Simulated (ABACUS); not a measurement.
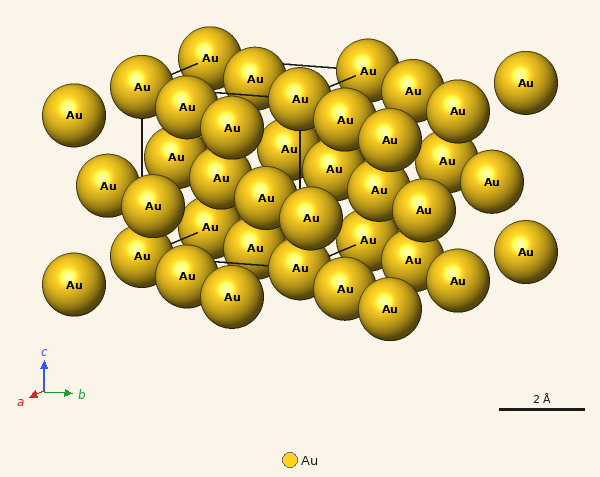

*The input geometry (spheres-only view of the cell 4 times as large as that of the calculation, set on its symmetry axes, repeated 2 × 2 × 1, seen slightly off an axis).*

Band-structure run of Au

- system: Au (Fm-3m, 1 atom in the cell)
- method: Kohn-Sham DFT of a periodic cell, PBEsol, PseudoDojo NC SR 0.4.1 PBE standard, no spin polarisation (ABACUS 3.10.1)

The structure derives from an entry of the Crystallography Open Database. It belongs to a series of runs on one base structure; here: bands on the converged density.

**Input**
```
INPUT_PARAMETERS
suffix              Au
calculation         nscf
basis_type          pw
pseudo_dir          ./
symmetry            -1
dft_functional      pbesol
ecutwfc             76.0
pseudo_rcut         10
nspin               1
nbands              20
ks_solver           dav
smearing_method     fd
smearing_sigma      0.00367493
scf_thr             1e-08
scf_nmax            100
mixing_type         broyden
mixing_beta         0.7
init_chg            file
pw_diag_thr         1e-07
out_band            1
kpar                4
```

**File STRU**
```
ATOMIC_SPECIES
Au 196.9666 Au.upf

LATTICE_CONSTANT
1.8897261246

LATTICE_VECTORS
0.0000000000 2.0350000000 2.0350000000
2.0350000000 0.0000000000 2.0350000000
2.0350000000 2.0350000000 0.0000000000

ATOMIC_POSITIONS
Direct

Au
0.0
1
0.0000000000 0.0000000000 0.0000000000 1 1 1
```

**File KPT**
```
K_POINTS
12
Line
0.00000000 0.00000000 0.00000000 10 // G
0.50000000 0.00000000 0.50000000 10 // X
0.50000000 0.25000000 0.75000000 10 // W
0.37500000 0.37500000 0.75000000 10 // K
0.00000000 0.00000000 0.00000000 10 // G
0.50000000 0.50000000 0.50000000 10 // L
0.62500000 0.25000000 0.62500000 10 // U
0.50000000 0.25000000 0.75000000 10 // W
0.50000000 0.50000000 0.50000000 10 // L
0.37500000 0.37500000 0.75000000 1 // K
0.62500000 0.25000000 0.62500000 10 // U
0.50000000 0.00000000 0.50000000 1 // X
```

Machine: 4 threads of Intel Xeon (Granite Rapids), 16 GiB of memory available, shared host.

Run as:
```bash
OMP_NUM_THREADS=1 mpirun -np 4 abacus > log
```

**Output**
```
ABACUS v3.10.1

               Atomic-orbital Based Ab-initio Computation at UStc

 ------------------------------------------------------------------------------------

 READING GENERAL INFORMATION
                           global_out_dir = OUT.Au/
                           global_in_card = INPUT
                               pseudo_dir = ./
                              orbital_dir =
                                    DSIZE = 4
                                    GSIZE = 1

 READING UNITCELL INFORMATION
                                    ntype = 1
                  lattice constant (Bohr) = 1.88973
              lattice constant (Angstrom) = 1

 READING ATOM TYPE 1
                               atom label = Au
                      L=0, number of zeta = 1
                      L=1, number of zeta = 1
                      L=2, number of zeta = 1
             number of atom for this type = 1

                        TOTAL ATOM NUMBER = 1
DIRECT COORDINATES
    atom                   x                   y                   z     mag                  vx                  vy                  vz
taud_Au1            0.0000000000        0.0000000000        0.0000000000  0.0000        0.0000000000        0.0000000000        0.0000000000

                          Volume (Bohr^3) = 113.742
                             Volume (A^3) = 16.8548

 Lattice vectors: (Cartesian coordinate: in unit of a_0)
                   +0              +2.035              +2.035
               +2.035                  +0              +2.035
               +2.035              +2.035                  +0
 Reciprocal vectors: (Cartesian coordinate: in unit of 2 pi/a_0)
              -0.2457             +0.2457             +0.2457
              +0.2457             -0.2457             +0.2457
              +0.2457             +0.2457             -0.2457
 The esolver type has been set to : ksdft_pw

                PAO radial cut off (Bohr) = 10

 Read in pseudopotential file is Au.upf
                     pseudopotential type = NC
          exchange-correlation functional = PBE
                 nonlocal core correction = 1
                        valence electrons = 19
                                     lmax = 3
                           number of zeta = 4
                     number of projectors = 7
                           L of projector = 0
                           L of projector = 0
                           L of projector = 1
                           L of projector = 1
                           L of projector = 2
                           L of projector = 2
                           L of projector = 3
 XC functional updated to : pbesol
          exchange-correlation functional = PBESOL
     initial pseudo atomic orbital number = 10

 SETUP THE ELECTRONS NUMBER
            electron number of element Au = 19
      total electron number of element Au = 19
            AUTOSET number of electrons:  = 19
                           occupied bands = 10
                                   NBANDS = 20
                                   NLOCAL = 9

%%%%%%%%%%%%%%%%%%%%%%%%%%%%%%%%%%%%%%%%%%%%%%%%%%%%%%%%%%%%%%%%%%%%%%%%%%%%%%%%%%%%%%%%%%%%%%%%%%%%%%%%%%
 Warning: the number of valence electrons in pseudopotential > 11 for Au: [Xe] 4f14 5d10 6s1
 Pseudopotentials with additional electrons can yield (more) accurate outcomes, but may be less efficient.
 If you're confident that your chosen pseudopotential is appropriate, you can safely ignore this warning.
%%%%%%%%%%%%%%%%%%%%%%%%%%%%%%%%%%%%%%%%%%%%%%%%%%%%%%%%%%%%%%%%%%%%%%%%%%%%%%%%%%%%%%%%%%%%%%%%%%%%%%%%%%

 SETUP THE PLANE WAVE BASIS
 energy cutoff for charge/potential (unit:Ry) = 304
            fft grid for charge/potential = [ 32, 32, 32 ]
                        fft grid division = [ 1, 1, 1 ]
        big fft grid for charge/potential = [ 32, 32, 32 ]
                                     nbxx = 32768
                                     nrxx = 32768

 SETUP PLANE WAVES FOR CHARGE/POTENTIAL
                    number of plane waves = 10081
                         number of sticks = 613

 PARALLEL PW FOR CHARGE/POTENTIAL
     PROC   COLUMNS(POT)             PW
        1            613          10081
 --------------- sum -------------------
        1            613          10081
                            number of |g| = 153
                                  max |g| = 27.2866
                                  min |g| = 0

----------- Double Check Mixing Parameters Begin ------------
mixing_type: broyden
mixing_beta: 0.7
mixing_gg0: 1
mixing_gg0_min: 0.1
mixing_ndim: 8
----------- Double Check Mixing Parameters End ------------

 SETUP K-POINTS
                                    nspin = 1
                                   nkstot = 102
K-POINTS DIRECT COORDINATES
 KPOINTS    DIRECT_X    DIRECT_Y    DIRECT_Z  WEIGHT
       1  0.00000000  0.00000000  0.00000000  1.0000
       2  0.05000000  0.00000000  0.05000000  1.0000
       3  0.10000000  0.00000000  0.10000000  1.0000
       4  0.15000000  0.00000000  0.15000000  1.0000
       5  0.20000000  0.00000000  0.20000000  1.0000
       6  0.25000000  0.00000000  0.25000000  1.0000
       7  0.30000000  0.00000000  0.30000000  1.0000
       8  0.35000000  0.00000000  0.35000000  1.0000
       9  0.40000000  0.00000000  0.40000000  1.0000
      10  0.45000000  0.00000000  0.45000000  1.0000
      11  0.50000000  0.00000000  0.50000000  1.0000
      12  0.50000000  0.02500000  0.52500000  1.0000
      13  0.50000000  0.05000000  0.55000000  1.0000
      14  0.50000000  0.07500000  0.57500000  1.0000
      15  0.50000000  0.10000000  0.60000000  1.0000
      16  0.50000000  0.12500000  0.62500000  1.0000
      17  0.50000000  0.15000000  0.65000000  1.0000
      18  0.50000000  0.17500000  0.67500000  1.0000
      19  0.50000000  0.20000000  0.70000000  1.0000
      20  0.50000000  0.22500000  0.72500000  1.0000
      21  0.50000000  0.25000000  0.75000000  1.0000
      22  0.48750000  0.26250000  0.75000000  1.0000
      23  0.47500000  0.27500000  0.75000000  1.0000
      24  0.46250000  0.28750000  0.75000000  1.0000
      25  0.45000000  0.30000000  0.75000000  1.0000
      26  0.43750000  0.31250000  0.75000000  1.0000
      27  0.42500000  0.32500000  0.75000000  1.0000
      28  0.41250000  0.33750000  0.75000000  1.0000
      29  0.40000000  0.35000000  0.75000000  1.0000
      30  0.38750000  0.36250000  0.75000000  1.0000
[... 72 further k points ...]

           k-point number in this process = 26
       minimum distributed K point number = 25

[... K-POINTS CARTESIAN COORDINATES: 26 rows ...]

[... K-POINTS DIRECT COORDINATES: 26 rows ...]

 SETUP PLANE WAVES FOR WAVE FUNCTIONS
     energy cutoff for wavefunc (unit:Ry) = 76
              fft grid for wave functions = [ 32, 32, 32 ]
                    number of plane waves = 1687
                         number of sticks = 187

 PARALLEL PW FOR WAVE FUNCTIONS
     PROC   COLUMNS(POT)             PW
        1            187           1687
 --------------- sum -------------------
        1            187           1687

 SETUP NONLOCAL PSEUDOPOTENTIALS IN PLANE WAVE BASIS
 Au non-local projectors:
 projector 1 L=0
 projector 2 L=0
 projector 3 L=1
 projector 4 L=1
 projector 5 L=2
 projector 6 L=2
 projector 7 L=3
      TOTAL NUMBER OF NONLOCAL PROJECTORS = 25

 Init Non-Local PseudoPotential table :
 Init Non-Local-Pseudopotential done.

                                     npwx = 1295

 Make real space PAO into reciprocal space.
       max mesh points in Pseudopotential = 1001
     dq(describe PAO in reciprocal space) = 0.01
                                    max q = 1050

 number of pseudo atomic orbitals for Au is 4
WARNING: norm of atomic wavefunction # 4 of atomic type Au is 0.999951, renormalized

 -------------------------------------------
 NONSELF-CONSISTENT
 -------------------------------------------
                                 init_chg = file
 try to read charge from file
 Read in the charge density: OUT.Au//Au-CHARGE-DENSITY.restart

 PW ALGORITHM --------------- ION=   1  ELEC=   1--------------------------------
 k(1/102) Iter steps (avg)=11 threshold=1e-07
 k(2/102) Iter steps (avg)=11 threshold=1e-07
 k(3/102) Iter steps (avg)=12 threshold=1e-07
 k(4/102) Iter steps (avg)=21 threshold=1e-07
 k(5/102) Iter steps (avg)=15 threshold=1e-07
 k(6/102) Iter steps (avg)=15 threshold=1e-07
 k(7/102) Iter steps (avg)=17 threshold=1e-07
 k(8/102) Iter steps (avg)=16 threshold=1e-07
 k(9/102) Iter steps (avg)=16 threshold=1e-07
 k(10/102) Iter steps (avg)=18 threshold=1e-07
 k(11/102) Iter steps (avg)=21 threshold=1e-07
 k(12/102) Iter steps (avg)=17 threshold=1e-07
 k(13/102) Iter steps (avg)=17 threshold=1e-07
 k(14/102) Iter steps (avg)=17 threshold=1e-07
 k(15/102) Iter steps (avg)=16 threshold=1e-07
 k(16/102) Iter steps (avg)=15 threshold=1e-07
 k(17/102) Iter steps (avg)=15 threshold=1e-07
 k(18/102) Iter steps (avg)=17 threshold=1e-07
 k(19/102) Iter steps (avg)=13 threshold=1e-07
 k(20/102) Iter steps (avg)=15 threshold=1e-07
 k(21/102) Iter steps (avg)=12 threshold=1e-07
 k(22/102) Iter steps (avg)=15 threshold=1e-07
 k(23/102) Iter steps (avg)=14 threshold=1e-07
 k(24/102) Iter steps (avg)=15 threshold=1e-07
 k(25/102) Iter steps (avg)=16 threshold=1e-07
 k(26/102) Iter steps (avg)=19 threshold=1e-07
[... levels at 26 k points of this process ...]

 Density error is 0.00000000000
                          Error Threshold = 1.00000000000e-07
----------------------------------------------------------
     Energy           Rydberg                 eV
----------------------------------------------------------
 E_KohnSham     -295.8972168728      -4025.8881718113
 E_KS(sigma->0) -295.8971294669      -4025.8869825936
 E_Harris       -295.8972168728      -4025.8881718113
 E_band         -14.8486664981       -202.0264720761
 E_one_elec     -80.4187112448       -1094.1526987458
 E_Hartree      51.4650297325        700.2176521019
 E_xc           -51.7443842714       -704.0184655930
 E_Ewald        -215.1989762774      -2927.9322811390
 E_entropy(-TS) -0.0001748117        -0.0023784352
 E_descf        0.0000000000         0.0000000000
 E_exx          0.0000000000         0.0000000000
 E_Fermi        1.6741116532         22.7774575723
----------------------------------------------------------

 charge density convergence is achieved
 final etot is -4025.8881718 eV
 EFERMI = 22.777457572 eV

 STATE ENERGY(eV) AND OCCUPATIONS    NSPIN == 1
 1/26 kpoint (Cartesian) = 0.0000 0.0000 0.0000 (1243 pws)
       1       -84.6923      0.0196078
       2       -35.9715      0.0196078
       3       -35.9715      0.0196078
       4       -35.9715      0.0196078
       5        10.7785      0.0196078
       6        16.0930      0.0196078
       7        16.0930      0.0196078
       8        16.0930      0.0196078
       9        17.6587      0.0196078
      10        17.6587      0.0196078
      11        35.2327        0.00000
      12        39.2890        0.00000
      13        39.2890        0.00000
      14        39.2890        0.00000
      15        44.2436        0.00000
      16        48.8255        0.00000
      17        48.8255        0.00000
      18        48.8255        0.00000
      19        50.6241        0.00000
      20        50.6241        0.00000

 2/26 kpoint (Cartesian) = 0.0000 0.024570 0.0000 (1251 pws)
       1       -84.6919      0.0196078
       2       -35.9771      0.0196078
       3       -35.9737      0.0196078
       4       -35.9737      0.0196078
       5        10.8969      0.0196078
       6        16.0301      0.0196078
       7        16.1467      0.0196078
       8        16.1467      0.0196078
       9        17.5912      0.0196078
      10        17.6854      0.0196078
      11        35.3800        0.00000
      12        38.8760        0.00000
      13        39.2324        0.00000
      14        39.2324        0.00000
      15        45.0179        0.00000
      16        47.6456        0.00000
      17        47.6456        0.00000
      18        48.9077        0.00000
      19        49.4451        0.00000
      20        51.9421        0.00000

 3/26 kpoint (Cartesian) = 0.0000 0.049140 0.0000 (1287 pws)
       1       -84.6907      0.0196078
       2       -35.9930      0.0196078
       3       -35.9800      0.0196078
       4       -35.9800      0.0196078
       5        11.2457      0.0196078
       6        15.8517      0.0196078
       7        16.3064      0.0196078
       8        16.3064      0.0196078
       9        17.4020      0.0196078
      10        17.7634      0.0196078
      11        35.8038        0.00000
      12        38.1120        0.00000
      13        38.9674        0.00000
      14        38.9674        0.00000
      15        46.2601        0.00000
      16        46.2601        0.00000
      17        46.4329        0.00000
      18        47.3494        0.00000
      19        49.1584        0.00000
      20        53.8161        0.00000

 4/26 kpoint (Cartesian) = 0.0000 0.073710 0.0000 (1295 pws)
       1       -84.6889      0.0196078
       2       -36.0178      0.0196078
       3       -35.9899      0.0196078
       4       -35.9899      0.0196078
       5        11.8022      0.0196078
       6        15.5854      0.0196078
       7        16.5678      0.0196078
       8        16.5678      0.0196078
       9        17.1338      0.0196078
      10        17.8868      0.0196078
      11        36.4536        0.00000
      12        37.4650        0.00000
      13        38.2787        0.00000
      14        38.2787        0.00000
      15        43.8683        0.00000
      16        45.5393        0.00000
      17        45.5393        0.00000
      18        49.3966        0.00000
      19        49.5902        0.00000
      20        54.6243        0.00000

 5/26 kpoint (Cartesian) = 0.0000 0.098280 0.0000 (1295 pws)
       1       -84.6865      0.0196078
       2       -36.0487      0.0196078
       3       -36.0023      0.0196078
       4       -36.0023      0.0196078
       5        12.5110      0.0196078
       6        15.2676      0.0196078
       7        16.8724      0.0196078
       8        16.9220      0.0196078
       9        16.9220      0.0196078
      10        18.0457      0.0196078
      11        37.0575        0.00000
      12        37.1079        0.00000
      13        37.1079        0.00000
      14        37.2546        0.00000
      15        40.8962        0.00000
      16        45.6503        0.00000
      17        45.6503        0.00000
      18        50.2230        0.00000
      19        52.0700        0.00000
      20        53.0964        0.00000

 6/26 kpoint (Cartesian) = 0.0000 0.12285 0.0000 (1283 pws)
       1       -84.6839      0.0196078
       2       -36.0827      0.0196078
       3       -36.0160      0.0196078
       4       -36.0160      0.0196078
       5        13.2394      0.0196078
       6        14.9356      0.0196078
       7        16.7852      0.0196078
       8        17.3539      0.0196078
       9        17.3539      0.0196078
      10        18.2265      0.0196078
      11        35.6661        0.00000
      12        35.6661        0.00000
      13        36.7544        0.00000
      14        38.1173        0.00000
      15        38.1177        0.00000
      16        46.4377        0.00000
      17        46.4377        0.00000
      18        51.0800        0.00000
      19        51.6678        0.00000
      20        54.5769        0.00000

[... levels at 20 further k points ...]

 --------------------------------------------
 !FINAL_ETOT_IS -4025.888171811258 eV
 --------------------------------------------

 Output bands in file: OUT.Au/BANDS_1.dat
```

**Standard output**
```
ABACUS v3.10.1

               Atomic-orbital Based Ab-initio Computation at UStc

 dft_functional readin is: pbesol
 dft_functional in pseudopot file is: PBE
 Please make sure this is what you need

%%%%%%%%%%%%%%%%%%%%%%%%%%%%%%%%%%%%%%%%%%%%%%%%%%%%%%%%%%%%%%%%%%%%%%%%%%%%%%%%%%%%%%%%%%%%%%%%%%%%%%%%%
 Warning: the number of valence electrons in pseudopotential > 11 for Au: [Xe] 4f14 5d10 6s1
 Pseudopotentials with additional electrons can yield (more) accurate outcomes, but may be less efficient.
 If you're confident that your chosen pseudopotential is appropriate, you can safely ignore this warning.
%%%%%%%%%%%%%%%%%%%%%%%%%%%%%%%%%%%%%%%%%%%%%%%%%%%%%%%%%%%%%%%%%%%%%%%%%%%%%%%%%%%%%%%%%%%%%%%%%%%%%%%%%

 UNIFORM GRID DIM        : 32 * 32 * 32
 UNIFORM GRID DIM(BIG)   : 32 * 32 * 32
 ---------------------------------------------------------
 ---------------------------------------------------------
 SPIN    KPOINTS         PROCESSORS  THREADS
 1       102             4           4
 ---------------------------------------------------------
 Use plane wave basis
 ---------------------------------------------------------
 ELEMENT NATOM       XC
 Au      1
 ---------------------------------------------------------
 Initial plane wave basis and FFT box
 ---------------------------------------------------------
 -------------------------------------------
 NONSELF-CONSISTENT :
 -------------------------------------------
 START CHARGE      : file
 ITER       ETOT/eV          EDIFF/eV         DRHO     TIME/s
 DA1     -4.02588817e+03   0.00000000e+00   0.0000e+00   2.01
```

**Results in brief**

- outcome: converged
- space group (tolerance 0.01 Å): Fm-3m (225)
- electrons treated: 19
- Fermi energy of the self-consistent step: 20.770 eV
- wall time: 2.5 s (CPU time 9.3 s)
- peak memory: 0.32 GiB

**Remarks**

Spin–orbit coupling is left out, which matters for Au.
